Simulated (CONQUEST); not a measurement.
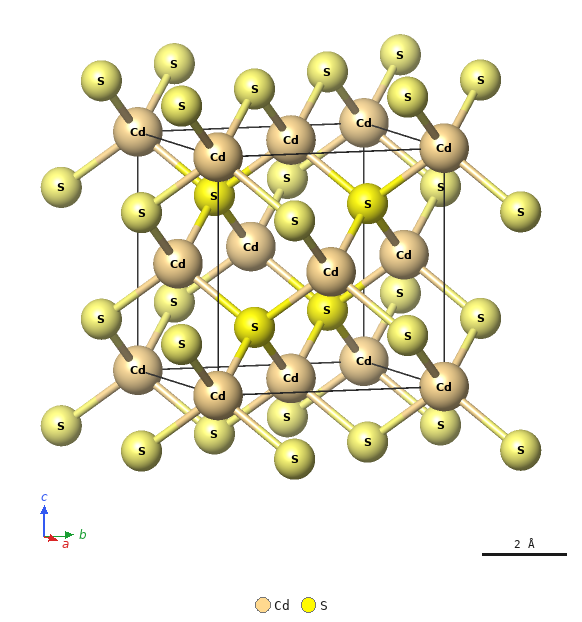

Fig. 1: The structure (ball-and-stick view of the cell 2 times as large as that of the calculation, set on its symmetry axes, seen slightly off an axis; neighbours outside the cell are drawn fainter). Near neighbours in the crystal (not all of them lie inside the picture): Cd has 4 S at 2.49 Å; S has 4 Cd at 2.49 Å.

CdS: band-structure run

- system: CdS (4 atoms in the cell)
- method: Kohn-Sham DFT of a periodic cell, PBEsol, PseudoDojo NC LDA, spin-polarised (CONQUEST 1.3)

The structure derives from an entry of the Crystallography Open Database. It belongs to a series of runs on one base structure; here: volume scaled by 0.96.

### The input
```
IO.Title CdS
IO.Coordinates coords.dat
IO.FractionalAtomicCoords T
IO.Iprint 2
IO.Iprint_init 1
General.NumberOfSpecies 3
General.PseudopotentialType hamann
General.FunctionalType -116133
General.DifferentFunctional T
AtomMove.TypeOfRun static
AtomMove.FullStress T
Grid.GridCutoff 120
DM.SolutionMethod diagon
Diag.MPMesh F
Diag.kT 0.00183747
minE.SCTolerance 1e-6
Diag.SmearingType 1
Diag.MPOrder 2
SC.MaxIters 100
Spin.SpinPolarised T
Spin.FixSpin F
SC.LinearMixingFactor 0.3
SC.MaxPulay 8
minE.SelfConsistent F
General.LoadRho T
Diag.KspaceLines T
Diag.NumKptLines 9
Diag.NumKpts 10
IO.writeDOS T
%block ChemicalSpeciesLabel
1 112.410 Cd_1
2 112.410 Cd_2
3 32.070 S
%endblock
%block Cd_1
Atom.SpinNeUp 10.2500
Atom.SpinNeDn 9.7500
%endblock
%block Cd_2
Atom.SpinNeUp 9.7500
Atom.SpinNeDn 10.2500
%endblock
%block S
Atom.SpinNeUp 3.0000
Atom.SpinNeDn 3.0000
%endblock
%block Diag.KpointLines
0.000000 0.000000 0.000000
0.000000 0.500000 0.000000
0.000000 0.500000 0.000000
0.500000 0.500000 0.000000
0.500000 0.500000 0.000000
0.000000 0.000000 0.000000
0.000000 0.000000 0.000000
0.000000 0.000000 0.500000
0.000000 0.000000 0.500000
0.000000 0.500000 0.500000
0.000000 0.500000 0.500000
0.500000 0.500000 0.500000
0.500000 0.500000 0.500000
0.000000 0.000000 0.500000
0.000000 0.500000 0.000000
0.000000 0.500000 0.500000
0.500000 0.500000 0.000000
0.500000 0.500000 0.500000
%endblock
```

Run on 1 thread of AMD EPYC (Zen 5), 176 GiB of memory available, shared host.

Command:
```bash
Conquest (self-consistent run, then this one in the same folder)
```

### Log
```
Simulation cell dimensions:     7.6889 a0 x     7.6889 a0 x    10.8738 a0

      Atomic coordinates (a0)
         Atom         X         Y         Z  Species
            1    0.0000    0.0000    0.0000        1
            2    3.8445    3.8445    5.4369        2
            3    0.0000    3.8445    2.7184        3
            4    3.8445    0.0000    8.1553        3
    Using
        This calculation includes non-local pseudopotentials,
         with a maximum core radius of      6.76493762

    Job title: CdS
    Job to be run: static calculation

    Ground state search:
      Support functions represented with PAO basis
      1:1 PAO to SF mapping
      Spin-polarised electrons; population difference free
      Solving for the K matrix using diagonalisation
      Using order  2 Methfessel-Paxton smearing

    Integration grid size:     40 x   40 x   60

    Integration grid spacing:  0.192 a0 x 0.192 a0 x 0.181 a0

    Number of species:  3
    --------------------------------------------------------
    |   #  mass (au)  Charge (e)  SF Rad (a0)  NSF  Label  |
    --------------------------------------------------------
    |   1    112.410      20.000        7.112   19  Cd_1   |
    |   2    112.410      20.000        7.112   19  Cd_2   |
    |   3     32.070       6.000        6.343   13  S      |
    --------------------------------------------------------

    LibXC version:  6. 2. 2
    Using the GGA functional Perdew, Burke & Ernzerhof SOL
    Using the GGA functional Perdew, Burke & Ernzerhof SOL

           radial cut-off to be used is taken to be max PAO cut-off radius for this species:    6.764938

           greatest ang. mom. for making density from PAOs:  2

           radial cut-off to be used is taken to be max PAO cut-off radius for this species:    6.764938

           greatest ang. mom. for making density from PAOs:  2

           radial cut-off to be used is taken to be max PAO cut-off radius for this species:    6.083497

           greatest ang. mom. for making density from PAOs:  2
    Minimum blocs/proc is     1500. Maximum blocs/proc is     1500
    set_atom_dens: In set_atomic_density, electrons (spin=1):      26.000000000000
    set_atom_dens: In set_atomic_density, electrons (spin=2):      26.000000000000
 matrix_size & matrix_size_padH =           64          64

    Screened ion int: energy:    -306.836720638353 Ha

          Harris-Foulkes Energy            :      -372.819098862447504 Ha
          GroundState Energy (kT --> 0)    :      -372.819090550817521 Ha
          Free Energy (E-TS)               :      -372.819087780274174 Ha
          DFT Total Energy                 :      -372.792644294305433 Ha
          Total number of electrons        :        52.000040624512252
          Number of electrons spin up      :        26.000020312256122
          Number of electrons spin down    :        26.000020312256133
          Spin polarisation (NeUP - NeDN)  :        -0.000000000000011
      | Number of electrons (u/d)=        26.000020       26.000020
      |* band energy as 2Tr[K.H] =       -61.052675542715271 Ha
      |  screened ion-ion energy =      -306.836720638352858 Ha
      |  Ha correction           =         1.486816530788505 Ha
      |  XC correction           =        -6.416519212167890 Ha
      | GS Energy with kT -> 0   =      -372.819090550817521 Ha
      | Free Energy as E-TS      =      -372.819087780274174 Ha
      |* Harris-Foulkes energy   =      -372.819098862447504 Ha
      |* DFT total energy        =      -372.792644294305433 Ha
      |  estimated accuracy      =        -0.026454568142071 Ha
    get_E_and_F: Change in energy during last step of electronic optimisation:  0.00000E+00

    BIBLIOGRAPHY: Please consider citing the following references in the conquest.bib file

    CONQUEST:         Bowler2002pt, Miyazaki2004, Nakata2020
    Basis:            Bowler2019
    DM:               Bowler:2006xr
    Pseudopotentials: Hamann2013, Bowler2019
    XC references from LibXC:

    Warnings written to file Conquest_warnings; please check
```

### File coords.dat
```
    7.6889361884     0.0000000000     0.0000000000
    0.0000000000     7.6889361884     0.0000000000
    0.0000000000     0.0000000000    10.8737978383
4
  0.0000000000   0.0000000000   0.0000000000 1 T T T
  0.5000000000   0.5000000000   0.5000000000 2 T T T
  0.0000000000   0.5000000000   0.2500000000 3 T T T
  0.5000000000   0.0000000000   0.7500000000 3 T T T
```

### Key numbers

- outcome: converged
- space group (tolerance 0.01 Å): F-43m (216)
- electrons treated: 52
- Fermi energy of the self-consistent step: −5.273 eV
- gap on the band path: 1.31 eV
- net moment of the cell: 0.00 μB
- wall time: 10 s
- peak memory: 0.47 GiB

### Notes

Further notes kept with the run: read_and_write: Functional in input file differs to pseudopotential but proceeding: -116133 -1012. Points of doubt noted for this run: potential of other functional.
